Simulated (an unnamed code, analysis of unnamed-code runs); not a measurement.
# TaAlO4 (C2/m), nudged elastic band: V_O hop (2.5 Å) (q = 0), part 3 of 4

How high is the barrier when O changes place in TaAlO4 (C2/m)? The case: V_O hop (2.5 Å), charge 0, in a cell of 48 host atoms with 1 O taken out.

unnamed code; plane-wave PAW DFT, LDA; nudged elastic band between two relaxed defect structures.

So far: Starting point; Relaxation of the start point, charge 0; Relaxation of the end point, charge 0.

### Step 4. Nudged elastic band, charge 0

5 movable images are laid between the ends on straight lines. Each image feels the true force across the path and a spring force along it. The highest image is set to climb to the top of the path.

This step: plane-wave PAW DFT, LDA; nudged elastic band between two relaxed defect structures.

q0.neb/input.yaml reads:

```yaml
crystal:
  lattice:
    - [-1.95138911, 3.74990733, 6.0985647]
    - [10.10038375, 0.0, 6.1005977]
    - [12.05177286, 3.74990733, 0.00203299]
  atoms:
    - { symbol: Ta, position: [0.06371634, 0.16885518, 0.43640914] }
    - { symbol: Ta, position: [0.06334086, 0.16770758, 0.93681205] }
    - { symbol: Ta, position: [0.56295437, 0.66822593, 0.43718402] }
    - { symbol: Ta, position: [0.56368125, 0.66891, 0.93635465] }
    - { symbol: Ta, position: [0.43612649, 0.33216451, 0.0619071] }
    - { symbol: Ta, position: [0.43532868, 0.33534412, 0.56477882] }
    - { symbol: Ta, position: [0.93665952, 0.83168077, 0.06343676] }
    - { symbol: Ta, position: [0.93831194, 0.82998608, 0.56408371] }
    - { symbol: Al, position: [0.31186234, 0.51073701, 0.19080213] }
    - { symbol: Al, position: [0.31449099, 0.50638795, 0.68573732] }
    - { symbol: Al, position: [0.81022672, 0.00999866, 0.18996736] }
    - { symbol: Al, position: [0.80930066, 0.01331557, 0.68823561] }
    - { symbol: Al, position: [0.18854273, 0.98922341, 0.30925963] }
    - { symbol: Al, position: [0.1909893, 0.99153532, 0.80909536] }
    - { symbol: Al, position: [0.68940536, 0.48934663, 0.31065113] }
    - { symbol: Al, position: [0.69092661, 0.48682928, 0.81166401] }
    - { symbol: O, position: [0.28117806, 0.92167476, 0.21912111] }
    - { symbol: O, position: [0.28242596, 0.92577148, 0.7176607] }
    - { symbol: O, position: [0.78212281, 0.42291202, 0.21794743] }
    - { symbol: O, position: [0.78101888, 0.42182352, 0.71900176] }
    - { symbol: O, position: [0.21921594, 0.57558289, 0.28584809] }
    - { symbol: O, position: [0.21887801, 0.57601191, 0.78133447] }
    - { symbol: O, position: [0.71955668, 0.07759996, 0.28066647] }
    - { symbol: O, position: [0.71426375, 0.08052957, 0.78085764] }
    - { symbol: O, position: [0.40408685, 0.46364446, 0.09473937] }
    - { symbol: O, position: [0.90533958, 0.96397246, 0.09476646] }
    - { symbol: O, position: [0.90541402, 0.96235334, 0.59603319] }
    - { symbol: O, position: [0.09783419, 0.0356639, 0.40550433] }
    - { symbol: O, position: [0.09494513, 0.03608535, 0.90518351] }
    - { symbol: O, position: [0.59282248, 0.53504391, 0.40722272] }
    - { symbol: O, position: [0.59460181, 0.53887622, 0.90229153] }
    - { symbol: O, position: [0.30973875, 0.16351915, 0.19394002] }
    - { symbol: O, position: [0.30405559, 0.17254708, 0.69606991] }
    - { symbol: O, position: [0.80705872, 0.66664136, 0.19300517] }
    - { symbol: O, position: [0.80626765, 0.6669981, 0.69048789] }
    - { symbol: O, position: [0.19282861, 0.33457136, 0.30757679] }
    - { symbol: O, position: [0.19416165, 0.33242141, 0.80606275] }
    - { symbol: O, position: [0.69420761, 0.83143993, 0.30599288] }
    - { symbol: O, position: [0.6925242, 0.83488073, 0.80722913] }
    - { symbol: O, position: [0.06137592, 0.79609959, 0.43900835] }
    - { symbol: O, position: [0.05997959, 0.79811953, 0.94012668] }
    - { symbol: O, position: [0.56256797, 0.3012114, 0.43750433] }
    - { symbol: O, position: [0.5612226, 0.29626598, 0.93885646] }
    - { symbol: O, position: [0.4394642, 0.70412637, 0.05966857] }
    - { symbol: O, position: [0.43878155, 0.6978867, 0.56141063] }
    - { symbol: O, position: [0.93972218, 0.20288695, 0.06049231] }
    - { symbol: O, position: [0.94039153, 0.20318842, 0.56061321] }
basis:
  ecutwfc: 420
  xc_grid: 2
hamiltonian:
  xc: lda
kpoints:
  mp_grid: { grid: [1, 1, 1] }
scf:
  occupations: { method: fixed }
  max_iter: 60
output:
  forces: true
neb:
  images: 5
  f_tol: 0.05
  climbing: true
  initial_path: linear
  max_iterations: 45
  order_check: false
  final_atoms:
    - { symbol: Ta, position: [0.06244586, 0.17046762, 0.43540322] }
    - { symbol: Ta, position: [0.06412316, 0.16870078, 0.93604402] }
    - { symbol: Ta, position: [0.56541495, 0.66490938, 0.43476573] }
[... 2 atom lines left out ...]
    - { symbol: Ta, position: [0.43780123, 0.33209003, 0.56235636] }
[... 3 atom lines left out ...]
    - { symbol: Al, position: [0.31132142, 0.51110405, 0.68881924] }
[... 4 atom lines left out ...]
    - { symbol: Al, position: [0.68609819, 0.49408819, 0.31397513] }
[... 1 atom line left out ...]
    - { symbol: O, position: [0.2864747, 0.91968396, 0.21867695] }
[... 2 atom lines left out ...]
    - { symbol: O, position: [0.78149321, 0.42468299, 0.71368675] }
    - { symbol: O, position: [0.21971514, 0.57854064, 0.28055506] }
[... 2 atom lines left out ...]
    - { symbol: O, position: [0.71958777, 0.07865642, 0.78043155] }
[... 5 atom lines left out ...]
    - { symbol: O, position: [0.40785476, 0.46527613, 0.59230214] }
[... 2 atom lines left out ...]
    - { symbol: O, position: [0.30657979, 0.16885471, 0.69357246] }
[... 8 atom lines left out ...]
    - { symbol: O, position: [0.561991, 0.30246737, 0.43813487] }
[... 2 atom lines left out ...]
    - { symbol: O, position: [0.43820964, 0.69917869, 0.56194385] }
[... 1 atom line left out ...]
    - { symbol: O, position: [0.93942134, 0.20421098, 0.5605868] }
```

Command:

```bash
$ dft run input.yaml --threads 4 --pin off --max-ram 7536MiB --backend cpu --events-out ev --progress --plain --runs-dir out
```

Numbers of over 12 decimals in the logs are rounded to 6 here.

Log:

```text
[...]
Warning: neb: disabling space-group detection — the band's intermediate images generally break the endpoint symmetry, so no spatial operation reduces the k-mesh or symmetrises the density, except that a semilocal band can use its path's symmetry ahead of [...]
[...]
parallel-image band execution: 4 concurrent image workers
NEB image 0
Crystal: 47 atoms, lattice volume = 551.255 Å³
Basis set: ecut = 420 eV, 10815 PW (Γ), exchange–correlation on 100×160×180 points (8 copies of the dense FFT grid, shifted against one another)
Bands: 204, of which v1, the nominal top of the filled ones, is band 157 counted from 1 (156 counted from 0)
Symmetry: 1 space group operations
k-points: 1
[...]
SCF iter   1: F=—  HF=-98839.007979 eV  |F-HF|=—  |Δ(HF+E_count)|=         —  Δρ=2.07e-2  dr2=2.37e0  ethr=1.77e-3  ⟨swp⟩=6.0  Hψ=744  notcnv=0  defer=45
[...]
SCF iter  11: F=-98838.439215 eV  HF=-98838.439215 eV  |F-HF|=2.07e-9  |Δ(HF+E_count)|=   2.47e-8  Δρ=1.87e-6  dr2=2.67e-8  ethr=3.18e-11  ⟨swp⟩=4.0  Hψ=612  notcnv=0
SCF 1 converged in 11 iterations: F = -98838.439215 eV  dr2 = 2.67e-8
[...]
NSCF: frozen V_eff on 1 k-points
NEB image 6
SCF iter   1: F=—  HF=-98839.007186 eV  |F-HF|=—  |Δ(HF+E_count)|=         —  Δρ=2.07e-2  dr2=2.37e0  ethr=1.77e-3  ⟨swp⟩=6.0  Hψ=744  notcnv=0  defer=45
[...]
SCF iter  11: F=-98838.439201 eV  HF=-98838.439201 eV  |F-HF|=2.10e-9  |Δ(HF+E_count)|=   2.51e-8  Δρ=1.86e-6  dr2=2.64e-8  ethr=3.18e-11  ⟨swp⟩=4.0  Hψ=612  notcnv=0
SCF 2 converged in 11 iterations: F = -98838.439201 eV  dr2 = 2.64e-8
[...]
NEB end point (image 0): max|allowed force component| = 1.199e-2 eV/Å (the criterion of neb.relax_end_points is 1.000e-2)
NEB end point (image 6): max|allowed force component| = 1.470e-2 eV/Å (the criterion of neb.relax_end_points is 1.000e-2)
NEB image 1
SCF iter   1: F=—  HF=-98837.489030 eV  |F-HF|=—  |Δ(HF+E_count)|=         —  Δρ=2.09e-2  dr2=2.58e0  ethr=1.77e-3  ⟨swp⟩=6.0  Hψ=764  notcnv=0  defer=45
[...]
SCF iter  11: F=-98836.844916 eV  HF=-98836.844916 eV  |F-HF|=6.96e-9  |Δ(HF+E_count)|=   1.80e-8  Δρ=2.85e-6  dr2=5.01e-8  ethr=3.18e-11  ⟨swp⟩=3.0  Hψ=739  notcnv=0
SCF 3 converged in 11 iterations: F = -98836.844916 eV  dr2 = 5.01e-8
NEB image 2
SCF iter   1: F=—  HF=-98833.879581 eV  |F-HF|=—  |Δ(HF+E_count)|=         —  Δρ=2.13e-2  dr2=2.81e0  ethr=1.77e-3  ⟨swp⟩=5.0  Hψ=656  notcnv=0  defer=43
[...]
SCF iter  11: F=-98833.163958 eV  HF=-98833.163958 eV  |F-HF|=5.52e-9  |Δ(HF+E_count)|=   2.80e-8  Δρ=3.04e-6  dr2=5.78e-8  ethr=3.18e-11  ⟨swp⟩=3.0  Hψ=752  notcnv=0
SCF 4 converged in 11 iterations: F = -98833.163958 eV  dr2 = 5.78e-8
NEB image 3
SCF iter   1: F=—  HF=-98831.671386 eV  |F-HF|=—  |Δ(HF+E_count)|=         —  Δρ=2.14e-2  dr2=2.59e0  ethr=1.77e-3  ⟨swp⟩=5.0  Hψ=704  notcnv=0  defer=42
[...]
SCF iter  11: F=-98830.982080 eV  HF=-98830.982080 eV  |F-HF|=2.66e-9  |Δ(HF+E_count)|=   4.66e-8  Δρ=2.15e-6  dr2=3.42e-8  ethr=3.18e-11  ⟨swp⟩=3.0  Hψ=677  notcnv=0
SCF 5 converged in 11 iterations: F = -98830.982080 eV  dr2 = 3.42e-8
NEB image 4
SCF iter   1: F=—  HF=-98833.881586 eV  |F-HF|=—  |Δ(HF+E_count)|=         —  Δρ=2.13e-2  dr2=2.80e0  ethr=1.77e-3  ⟨swp⟩=5.0  Hψ=656  notcnv=0  defer=43
[...]
SCF iter  11: F=-98833.167118 eV  HF=-98833.167118 eV  |F-HF|=6.21e-9  |Δ(HF+E_count)|=   2.86e-8  Δρ=3.07e-6  dr2=5.85e-8  ethr=3.18e-11  ⟨swp⟩=3.0  Hψ=752  notcnv=0
SCF 6 converged in 11 iterations: F = -98833.167118 eV  dr2 = 5.85e-8
NEB image 5
SCF iter   1: F=—  HF=-98837.488927 eV  |F-HF|=—  |Δ(HF+E_count)|=         —  Δρ=2.09e-2  dr2=2.57e0  ethr=1.77e-3  ⟨swp⟩=6.0  Hψ=764  notcnv=0  defer=45
[...]
SCF iter  11: F=-98836.846328 eV  HF=-98836.846328 eV  |F-HF|=7.26e-9  |Δ(HF+E_count)|=   1.85e-8  Δρ=2.85e-6  dr2=4.98e-8  ethr=3.18e-11  ⟨swp⟩=3.0  Hψ=739  notcnv=0
SCF 7 converged in 11 iterations: F = -98836.846328 eV  dr2 = 4.98e-8
NEB iter   1: max|band force component| = 1.391e1 eV/Å  barrier→ = 7.4571 eV  barrier← = 7.4571 eV  Δτ_max = 0.1878 Å  (77 SCF iters)
NEB image 1
[...]
SCF iter  10: F=-98837.763429 eV  HF=-98837.763429 eV  |F-HF|=7.04e-9  |Δ(HF+E_count)|=   2.56e-8  Δρ=2.57e-6  dr2=4.26e-8  ethr=3.18e-11  ⟨swp⟩=4.0  Hψ=610  notcnv=0
SCF 8 converged in 10 iterations: F = -98837.763429 eV  dr2 = 4.26e-8
NEB image 2
[...]
SCF iter  10: F=-98835.867641 eV  HF=-98835.867641 eV  |F-HF|=5.02e-9  |Δ(HF+E_count)|=   9.43e-8  Δρ=3.60e-6  dr2=8.05e-8  ethr=3.18e-11  ⟨swp⟩=3.0  Hψ=771  notcnv=0
SCF 9 converged in 10 iterations: F = -98835.867641 eV  dr2 = 8.05e-8
NEB image 3
[...]
SCF iter  10: F=-98834.534855 eV  HF=-98834.534855 eV  |F-HF|=3.84e-8  |Δ(HF+E_count)|=   5.56e-8  Δρ=3.83e-6  dr2=8.99e-8  ethr=3.18e-11  ⟨swp⟩=5.0  Hψ=637  notcnv=0
SCF 10 converged in 10 iterations: F = -98834.534855 eV  dr2 = 8.99e-8
NEB image 4
[...]
SCF iter  10: F=-98835.874176 eV  HF=-98835.874176 eV  |F-HF|=5.08e-9  |Δ(HF+E_count)|=   9.37e-8  Δρ=3.60e-6  dr2=8.07e-8  ethr=3.18e-11  ⟨swp⟩=3.0  Hψ=771  notcnv=0
SCF 11 converged in 10 iterations: F = -98835.874176 eV  dr2 = 8.07e-8
NEB image 5
[...]
SCF iter  10: F=-98837.766526 eV  HF=-98837.766526 eV  |F-HF|=6.97e-9  |Δ(HF+E_count)|=   2.60e-8  Δρ=2.58e-6  dr2=4.26e-8  ethr=3.18e-11  ⟨swp⟩=4.0  Hψ=610  notcnv=0
SCF 12 converged in 10 iterations: F = -98837.766526 eV  dr2 = 4.26e-8
NEB iter   2: max|band force component| = 3.962e0 eV/Å  barrier→ = 3.9044 eV  barrier← = 3.9043 eV  Δτ_max = 0.0748 Å  (50 SCF iters)
NEB image 1
[...]
SCF iter   8: F=-98837.850649 eV  HF=-98837.850649 eV  |F-HF|=4.22e-8  |Δ(HF+E_count)|=   2.01e-8  Δρ=4.03e-6  dr2=9.46e-8  ethr=3.18e-11  ⟨swp⟩=5.0  Hψ=639  notcnv=0
SCF 13 converged in 8 iterations: F = -98837.850649 eV  dr2 = 9.46e-8
NEB image 2
[...]
SCF iter   9: F=-98836.073034 eV  HF=-98836.073034 eV  |F-HF|=2.17e-9  |Δ(HF+E_count)|=   2.92e-8  Δρ=2.20e-6  dr2=3.51e-8  ethr=3.18e-11  ⟨swp⟩=4.0  Hψ=636  notcnv=0
SCF 14 converged in 9 iterations: F = -98836.073034 eV  dr2 = 3.51e-8
NEB image 3
[...]
SCF iter   9: F=-98834.988723 eV  HF=-98834.988723 eV  |F-HF|=9.44e-9  |Δ(HF+E_count)|=   1.33e-7  Δρ=3.24e-6  dr2=7.55e-8  ethr=3.18e-11  ⟨swp⟩=3.0  Hψ=769  notcnv=0
SCF 15 converged in 9 iterations: F = -98834.988723 eV  dr2 = 7.55e-8
NEB image 4
[...]
NEB iter   3: max|band force component| = 1.108e0 eV/Å  barrier→ = 3.4505 eV  barrier← = 3.4505 eV  Δτ_max = 0.0663 Å  (43 SCF iters)
[...]
NEB iter   4: max|band force component| = 5.805e-1 eV/Å  barrier→ = 3.3010 eV  barrier← = 3.3010 eV  Δτ_max = 0.0293 Å  (45 SCF iters)
[...]
NEB iter   5: max|band force component| = 4.149e-1 eV/Å  barrier→ = 3.2665 eV  barrier← = 3.2665 eV  CI = image 3  Δτ_max = 0.0415 Å  (40 SCF iters)
[...]
NEB iter   6: max|band force component| = 2.019e-1 eV/Å  barrier→ = 3.2503 eV  barrier← = 3.2502 eV  CI = image 3  Δτ_max = 0.0145 Å  (41 SCF iters)
[...]
NEB iter   7: max|band force component| = 8.449e-2 eV/Å  barrier→ = 3.2450 eV  barrier← = 3.2450 eV  CI = image 3  Δτ_max = 0.0061 Å  (38 SCF iters)
NEB image 1
[...]
SCF iter   6: F=-98837.882021 eV  HF=-98837.882021 eV  |F-HF|=3.11e-8  |Δ(HF+E_count)|=   9.18e-8  Δρ=3.13e-6  dr2=6.02e-8  ethr=3.18e-11  ⟨swp⟩=3.0  Hψ=740  notcnv=0
SCF 38 converged in 6 iterations: F = -98837.882021 eV  dr2 = 6.02e-8
NEB image 2
[...]
SCF iter   7: F=-98836.140937 eV  HF=-98836.140937 eV  |F-HF|=6.14e-9  |Δ(HF+E_count)|=   1.38e-8  Δρ=1.59e-6  dr2=1.82e-8  ethr=3.18e-11  ⟨swp⟩=4.0  Hψ=596  notcnv=0
SCF 39 converged in 7 iterations: F = -98836.140937 eV  dr2 = 1.82e-8
NEB image 3
[...]
SCF iter   6: F=-98835.196239 eV  HF=-98835.196239 eV  |F-HF|=1.74e-8  |Δ(HF+E_count)|=   1.92e-7  Δρ=3.81e-6  dr2=7.38e-8  ethr=3.18e-11  ⟨swp⟩=3.0  Hψ=773  notcnv=0
SCF 40 converged in 6 iterations: F = -98835.196239 eV  dr2 = 7.38e-8
NEB image 4
[...]
SCF iter   7: F=-98836.143045 eV  HF=-98836.143045 eV  |F-HF|=5.97e-9  |Δ(HF+E_count)|=   1.40e-8  Δρ=1.59e-6  dr2=1.82e-8  ethr=3.18e-11  ⟨swp⟩=4.0  Hψ=596  notcnv=0
SCF 41 converged in 7 iterations: F = -98836.143045 eV  dr2 = 1.82e-8
NEB image 5
[...]
SCF iter   6: F=-98837.885608 eV  HF=-98837.885608 eV  |F-HF|=3.23e-8  |Δ(HF+E_count)|=   9.14e-8  Δρ=3.17e-6  dr2=6.18e-8  ethr=3.18e-11  ⟨swp⟩=3.0  Hψ=740  notcnv=0
SCF 42 converged in 6 iterations: F = -98837.885608 eV  dr2 = 6.18e-8
NEB image 1
[...]
NEB image 2
[...]
NEB image 4
[...]
NEB image 5
[...]
NEB image 3
[...]
the band table was solved once a step of the walk had ended and its energy, with any forces and stress, was formed, with the checks that follow a solve (967 applications of the Hamiltonian). They found nothing against the state; [...]
NEB iter   8: max|band force component| = 3.660e-2 eV/Å  barrier→ = 3.2430 eV  barrier← = 3.2430 eV  CI = image 3  Δτ_max = 0.0000 Å  (32 SCF iters)
SCF converged after 6 iterations
Free energy (F): -98835.196239 eV
[...]
Internal energy: -98835.196239 eV  (E = F + TS)
E sigma→0 (E₀):  -98835.196239 eV
Fermi energy:    10.579856 eV
[...]
--- Forces (eV/Å), atoms counted from 1 ---
  atom   1  Ta     0.00460097    -0.00945740    -0.00843596
  atom   2  Ta     0.00682305     0.00016404     0.00489095
  atom   3  Ta     0.00643430     0.00014207    -0.03666724
  [... 2 atoms left out ...]
  atom   6  Ta    -0.00673454    -0.00024593     0.03355932
  [... 3 atoms left out ...]
  atom  10  Al    -0.00179476    -0.00000863    -0.00310804
  [... 4 atoms left out ...]
  atom  15  Al     0.00075064    -0.00002805     0.00331706
  [... 1 atom left out ...]
  atom  17  O     -0.00272135     0.01280104     0.00075046
  [... 2 atoms left out ...]
  atom  20  O     -0.00265315    -0.01292987     0.00075551
  atom  21  O      0.00267076     0.01313492    -0.00088915
  [... 2 atoms left out ...]
  atom  24  O      0.00267261    -0.01285249    -0.00085672
  [... 5 atoms left out ...]
  atom  30  O      0.00126985     0.00000641     0.00189505
  [... 14 atoms left out ...]
  atom  45  O      0.00477136    -0.00001457     0.00553662
  [... 2 atoms left out ...]
  max |Σ_I F_I| component: 2.34e-6 eV/Å
--- Band table (eV) ---
[...]
this run last wrote the band of iteration 8 to <dir>
--- NEB band (7 images, 8 band iterations, 366 SCF iterations) ---
  forward barrier  = 3.242976 eV
  backward barrier = 3.242962 eV
  climbing image's point = of an order that was not read
  energies are F+E_penalty+E_count in eV, relative to image 0
  image     s (Å)  Δ vs image 0  max|band force component| (eV/Å)
      0    0.0000      0.000000                                 —
      1    0.5192      0.557194                          2.462e-2
      2    1.0383      2.298278                          2.929e-2
  *   3    1.5573      3.242976                          3.660e-2
      4    2.0771      2.296170                          3.022e-2
      5    2.5971      0.553607                          2.472e-2
      6    3.1173      0.000014                                 —
  climbing-image geometry (image 3):
  cell:  # Å, volume = 551.2550 Å³
    - [-1.95138911, 3.74990733, 6.0985647]
    - [10.10038375, 0.0, 6.1005977]
    - [12.05177286, 3.74990733, 0.00203299]
  atoms:
    - { symbol: Ta, position: [0.067399, 0.166229, 0.437415] }
    - { symbol: Ta, position: [0.067419, 0.170111, 0.932730] }
    - { symbol: Ta, position: [0.576360, 0.694842, 0.423790] }
    - { symbol: Ta, position: [0.562722, 0.670906, 0.932738] }
    - { symbol: Ta, position: [0.438055, 0.329467, 0.066775] }
    - { symbol: Ta, position: [0.424422, 0.305524, 0.575710] }
    - { symbol: Ta, position: [0.933359, 0.830265, 0.066774] }
    - { symbol: Ta, position: [0.933368, 0.834154, 0.562088] }
    - { symbol: Al, position: [0.311318, 0.510511, 0.191048] }
    - { symbol: Al, position: [0.304286, 0.512332, 0.695859] }
    - { symbol: Al, position: [0.817164, 0.019716, 0.182980] }
    - { symbol: Al, position: [0.809086, 0.012743, 0.688816] }
    - { symbol: Al, position: [0.191693, 0.987629, 0.310695] }
    - { symbol: Al, position: [0.183616, 0.980666, 0.816521] }
    - { symbol: Al, position: [0.696476, 0.488048, 0.303661] }
    - { symbol: Al, position: [0.689451, 0.489871, 0.808453] }
    - { symbol: O, position: [0.287791, 0.939584, 0.208006] }
    - { symbol: O, position: [0.278162, 0.918011, 0.721975] }
    - { symbol: O, position: [0.787430, 0.427912, 0.212707] }
    - { symbol: O, position: [0.792141, 0.435234, 0.712357] }
    - { symbol: O, position: [0.208634, 0.565148, 0.287140] }
    - { symbol: O, position: [0.213331, 0.572451, 0.786813] }
    - { symbol: O, position: [0.722611, 0.082368, 0.277532] }
    - { symbol: O, position: [0.712992, 0.060790, 0.791500] }
    - { symbol: O, position: [0.410344, 0.459290, 0.100373] }
    - { symbol: O, position: [0.910692, 0.970856, 0.089449] }
    - { symbol: O, position: [0.899764, 0.969869, 0.589795] }
    - { symbol: O, position: [0.101011, 0.030495, 0.409724] }
    - { symbol: O, position: [0.090082, 0.029521, 0.910059] }
    - { symbol: O, position: [0.500404, 0.500184, 0.499733] }
    - { symbol: O, position: [0.590419, 0.541088, 0.899131] }
    - { symbol: O, position: [0.317933, 0.155669, 0.206166] }
    - { symbol: O, position: [0.288333, 0.156161, 0.711800] }
    - { symbol: O, position: [0.799764, 0.667903, 0.200373] }
    - { symbol: O, position: [0.793980, 0.679622, 0.682213] }
    - { symbol: O, position: [0.206784, 0.320763, 0.317288] }
    - { symbol: O, position: [0.201023, 0.332467, 0.799121] }
    - { symbol: O, position: [0.712431, 0.844230, 0.287712] }
    - { symbol: O, position: [0.682846, 0.844701, 0.793352] }
    - { symbol: O, position: [0.061565, 0.797641, 0.439641] }
    - { symbol: O, position: [0.058402, 0.793507, 0.941732] }
    - { symbol: O, position: [0.567198, 0.311464, 0.432938] }
    - { symbol: O, position: [0.560503, 0.298702, 0.938580] }
    - { symbol: O, position: [0.440270, 0.701675, 0.060925] }
    - { symbol: O, position: [0.433574, 0.688901, 0.566572] }
    - { symbol: O, position: [0.942375, 0.206875, 0.057771] }
    - { symbol: O, position: [0.939211, 0.202735, 0.559866] }
```

Elapsed: 2.7 min, on 4 threads of Arm Neoverse V2, shared host; peak memory 1.9 GiB.

The column dr2 measures how far the density is from self-consistency, as an energy; F and HF (Harris–Foulkes) agree once it is small.

The path, image by image:

| image | path (Å) | energy (eV) | O30: x, y, z (Å) |
| --- | --- | --- | --- |
| 0 | 0.000 | 0.0000 | 9.155, 3.750, 6.880 |
| 1 | 0.519 | 0.5572 | 9.376, 3.750, 6.673 |
| 2 | 1.038 | 2.2983 | 9.749, 3.750, 6.420 |
| 3 | 1.557 | 3.2430 | 10.098, 3.750, 6.104 |
| 4 | 2.077 | 2.2962 | 10.449, 3.750, 5.788 |
| 5 | 2.597 | 0.5536 | 10.822, 3.750, 5.534 |
| 6 | 3.117 | 0.0000 | 11.042, 3.750, 5.327 |

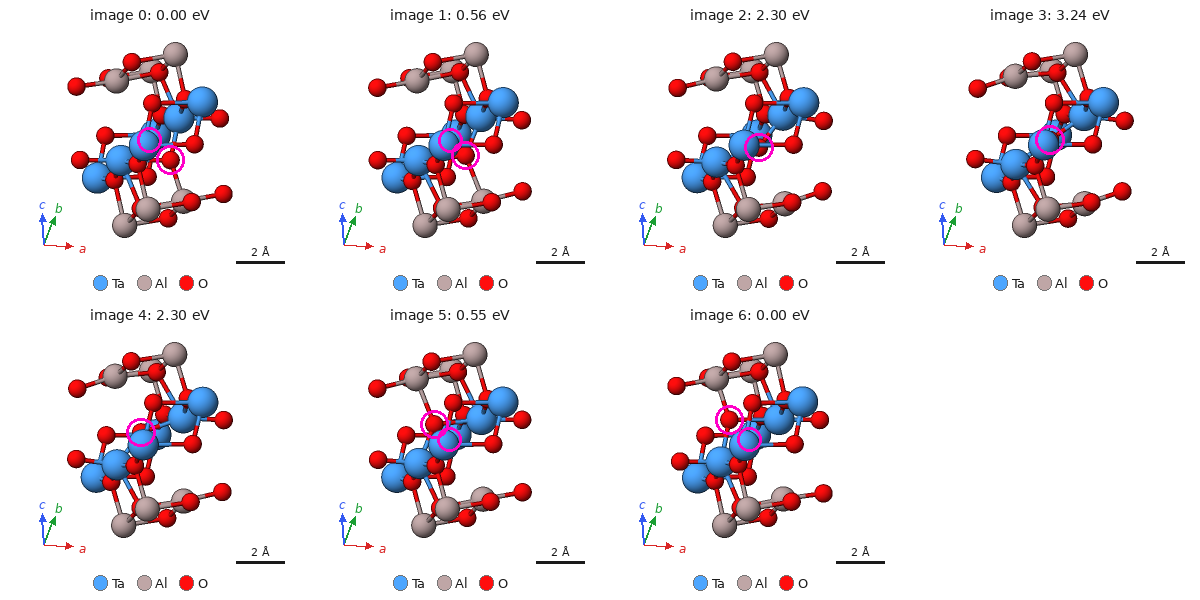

Images along the path; O30 is ringed. A ring with no atom in it marks the middle of the ideal hop.

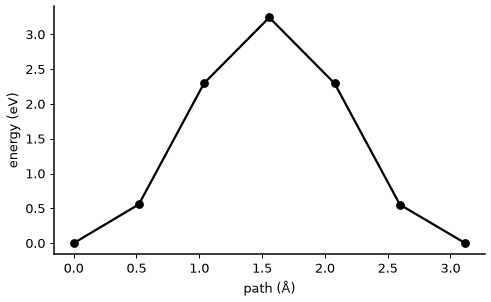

Energy along the path.

Read from the output:

```yaml
free_energy: -98835.1962 eV
barrier_forward: 3.243 eV
barrier_backward: 3.243 eV
end_less_start: 1.38e-5 eV
hop_length: 2.444 Å
```

Track of the atom that was set to move:

| image | x (Å) | y (Å) | z (Å) | nearest neighbour | distance (Å) |
| --- | --- | --- | --- | --- | --- |
| 0 | 9.155 | 3.75 | 6.88 | Al | 1.84 |
| 1 | 9.376 | 3.75 | 6.673 | Ta | 1.849 |
| 2 | 9.749 | 3.75 | 6.42 | Ta | 1.798 |
| 3 | 10.1 | 3.75 | 6.104 | Ta | 1.881 |
| 4 | 10.45 | 3.75 | 5.788 | Ta | 1.798 |
| 5 | 10.82 | 3.75 | 5.534 | Ta | 1.849 |
| 6 | 11.04 | 3.75 | 5.327 | Al | 1.841 |

The band met its tolerance of 0.05 eV/Å after 8 iterations, with image 3 on top (the start counts as 0). O30, which moves farthest between the ends, has 1 Al at 1.84 Å and 1 Ta at 1.87 Å nearest at the start and 2 Ta at 1.88 Å at the top.

(Part 3 of 4 ends here.)

[Logs are printed without paths, hosts, clocks, repeated set-up lines and the standing remarks that a program may print on its own settings, such as how far it seeks lower states.]

[Hosts, paths, dates, database ids (printed as entryN), source tags and the programs' standing remarks are cut or masked in the printed files.]
